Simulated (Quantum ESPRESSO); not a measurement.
# TiBrO: orders under biaxial strain, part 2 of 2

Aim: follow moments and order energies of TiBrO with biaxial strain.

Quantum ESPRESSO 7.5; PBE with U = 3 eV on Ti d (ortho-atomic projectors); plane waves with GBRV 1.5 PBE potentials, no spin-orbit coupling.

So far, absolute magnetization (μB): step 2 (biaxial 0.96, ferro ++) 2.09.

**5. Biaxial 1.04, ferro ++**

Input file pw.in:

```
&CONTROL
  calculation = 'scf'
  prefix = 'pwscf'
  outdir = './tmp'
  pseudo_dir = './pseudo'
  disk_io = 'nowf'
  tprnfor = .true.
  tstress = .true.
/
&SYSTEM
  ibrav = 0
  celldm(1) = 8
  nat = 6
  ntyp = 3
  ecutwfc = 40
  ecutrho = 280
  nbnd = 36
  occupations = 'smearing'
  smearing = 'fd'
  degauss = 0.00367493
  nspin = 2
  starting_magnetization(1) = 0.0833
  starting_magnetization(2) = 0
  starting_magnetization(3) = 0
/
&ELECTRONS
  conv_thr = 1.2d-08
  electron_maxstep = 150
  mixing_beta = 0.3
/
ATOMIC_SPECIES
Ti     47.8670 ti_pbe_v1.4.uspp.F.UPF
Br     79.9040 br_pbe_v1.4.uspp.F.UPF
O      15.9990 o_pbe_v1.2.uspp.F.UPF
CELL_PARAMETERS alat
   0.8566317495541    0.0000000000000    0.0000000000000
   0.0000000000000    0.9303310684145    0.0000000000000
   0.0000000000000    0.0000000000000    2.0146842646166
ATOMIC_POSITIONS crystal
Ti      0.0000000000    0.5000000000    0.1108000000
Ti      0.5000000000    0.0000000000    0.8892000000
Br      0.5000000000    0.5000000000    0.3280000000
Br      0.0000000000    0.0000000000    0.6720000000
O       0.5000000000    0.5000000000    0.9450000000
O       0.0000000000    0.0000000000    0.0550000000
K_POINTS automatic
6 6 6 0 0 0
HUBBARD {ortho-atomic}
U Ti-3d 3.0000
```

Run with:

```bash
$ OMP_NUM_THREADS=1 mpirun -n 2 pw.x -nk 2 -in pw.in > pw.out
```

Log:

```text
     [... lines left out ...]
Program PWSCF v.7.5 starts
     [... lines left out ...]
     number of atoms/cell      =            6
     [... lines left out ...]
     number of electrons       =        50.00
     number of Kohn-Sham states=           36
     kinetic-energy cutoff     =      40.0000  Ry
     charge density cutoff     =     280.0000  Ry
     scf convergence threshold =      1.2E-08
     [... lines left out ...]
      8 Sym. Ops., with inversion, found ( 4 have fractional translation)
     [... lines left out ...]
     number of k points=    64  Fermi-Dirac smearing, width (Ry)=  0.0037
     [... lines left out ...]
     iteration # 14     ecut=    40.00 Ry     beta= 0.30
     [... lines left out ...]
     Magnetic moment per site  (integrated on atomic sphere of radius R)
     atom   1 (R=0.197)  charge=  8.7412  magn=  0.7283
     atom   2 (R=0.197)  charge=  8.7412  magn=  0.7283
     atom   3 (R=0.253)  charge=  5.0026  magn= -0.0085
     atom   4 (R=0.253)  charge=  5.0026  magn= -0.0085
     atom   5 (R=0.197)  charge=  5.5658  magn= -0.0195
     atom   6 (R=0.197)  charge=  5.5658  magn= -0.0195
     [... lines left out ...]
     Tr[ns(  1)] (up, down, total) =   1.54401  0.52745  2.07146
     [... lines left out ...]
     Tr[ns(  2)] (up, down, total) =   1.54401  0.52745  2.07146
     [... lines left out ...]
     the Fermi energy is     6.2696 ev
!    total energy              =    -397.18355680 Ry
     estimated scf accuracy    <       0.00000001 Ry
     smearing contrib. (-TS)   =      -0.00000000 Ry
     [... lines left out ...]
     total magnetization       =     2.00 Bohr mag/cell
     absolute magnetization    =     2.16 Bohr mag/cell
     convergence has been achieved in  14 iterations
     [... lines left out ...]
     Total force =     0.030910     Total SCF correction =     0.000164
     [... lines left out ...]
          total   stress  (Ry/bohr**3)                   (kbar)     P=      -27.24
     [... lines left out ...]
```

Wall time 2.1 min (2 MPI ranks of Intel Xeon Platinum 8488C (Sapphire Rapids), shared host); peak memory 0.67 GiB.

Read from the output:

```
smearing term TS       : 1.39e-9 eV
pressure               : -2.724 GPa
magnetization          : 2 μB
absolute magnetization : 2.157 μB
final state            : ferromagnetic
largest moment         : 0.7283 μB
```

**6. Trends**

The runs not shown differ from these in the moved quantity alone.

States, by row:

| biaxial | ferro ++ | antiferro +- | no spin polarisation |
| --- | --- | --- | --- |
| 0.96 | ferromagnetic | - | non-magnetic |
| 0.98 | ferromagnetic | antiferromagnetic | non-magnetic |
| 1 | ferromagnetic | antiferromagnetic | non-magnetic |
| 1.02 | ferromagnetic | antiferromagnetic | non-magnetic |
| 1.04 | ferromagnetic | antiferromagnetic | non-magnetic |

Table of largest site moment by biaxial:

| biaxial (factor) | ferro ++ (μB) | antiferro +- (μB) |
| --- | --- | --- |
| 0.9600 | 0.655 | - |
| 0.9800 | 0.674 | 0.666 |
| 1.0000 | 0.692 | 0.688 |
| 1.0200 | 0.711 | 0.707 |
| 1.0400 | 0.728 | 0.725 |

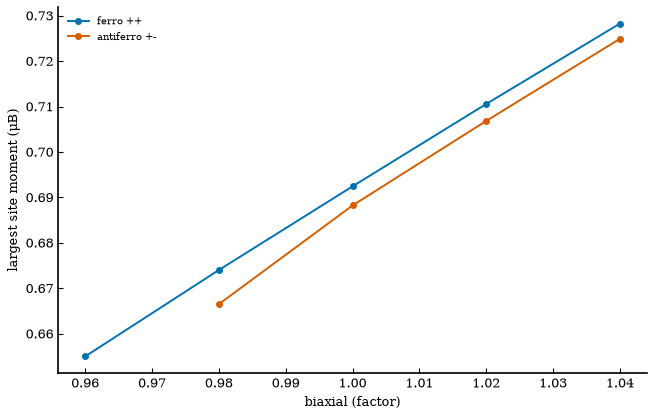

Largest site moment, plotted against biaxial.

The energy less that of the parallel start by biaxial; values in meV a seeded atom:

| biaxial (factor) | antiferro +- | no spin polarisation |
| --- | --- | --- |
| 0.9600 | - | 681 |
| 0.9800 | 548 | 750 |
| 1.0000 | 0.583 | 811 |
| 1.0200 | 0.707 | 865 |
| 1.0400 | 0.769 | 911 |

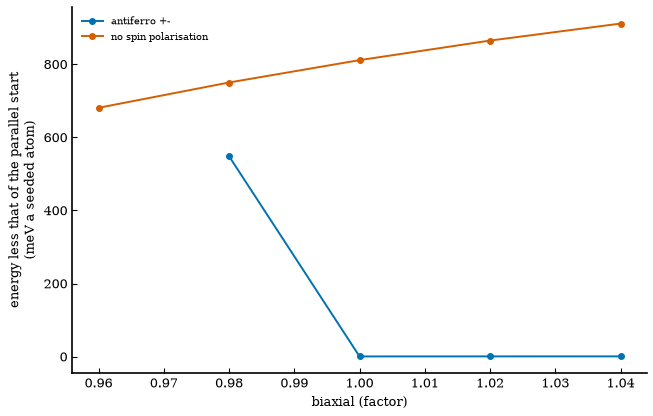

Energy less that of the parallel start, plotted against biaxial.

The energy over the lowest by biaxial; values in meV an atom:

| biaxial (factor) | ferro ++ | antiferro +- | no spin polarisation |
| --- | --- | --- | --- |
| 0.9600 | 126 | - | 353 |
| 0.9800 | 55.2 | 238 | 305 |
| 1.0000 | 14.5 | 14.7 | 285 |
| 1.0200 | 0 | 0.236 | 288 |
| 1.0400 | 7.96 | 8.22 | 312 |

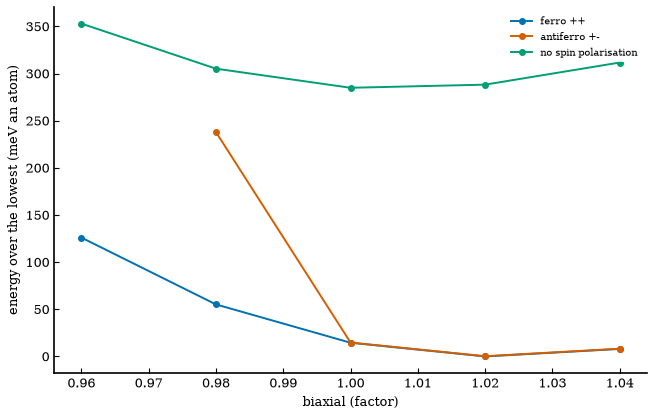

Energy over the lowest against biaxial.

**7. Summary of results**

| Item | Value |
| --- | --- |
| moment, parallel start | 0.655 to 0.728 μB |
| states met from these starts | antiferromagnetic and ferromagnetic |

The moment of the parallel start goes from 0.655 μB at 0.96 to 0.728 μB at 1.04. The net moment of the cell goes from 2 to 2 μB. The radius of the spheres follows the nearest distance, so part of the change of the site moments is the spheres'. The largest moment of the start antiferro +- lies between 0.666 and 0.725 μB. Dashes mark runs that did not finish or were not started for lack of time. Under a U these runs seem to end in unlike orbital states: the fillings of their corrected shells differ, or their energies lie too far apart for exchange alone. The differences are then no exchange energies, and the ranking says little of the magnetic order. Seeding all runs from one set of occupation matrices is the usual remedy.

[Logs and program files are shortened in this print: banners, set-up blocks, solver, clock and traceback lines can be left out without a mark of their own.]

[Logs are printed without paths, hosts, clocks, repeated set-up lines and the standing remarks that a program may print on its own settings, such as how far it seeks lower states.]

[Hosts, paths, dates, database ids (printed as entryN), source tags and the programs' standing remarks are cut or masked in the printed files.]

[Where a cell is said to come from a database of computed structures, the database is the Materials Project.]
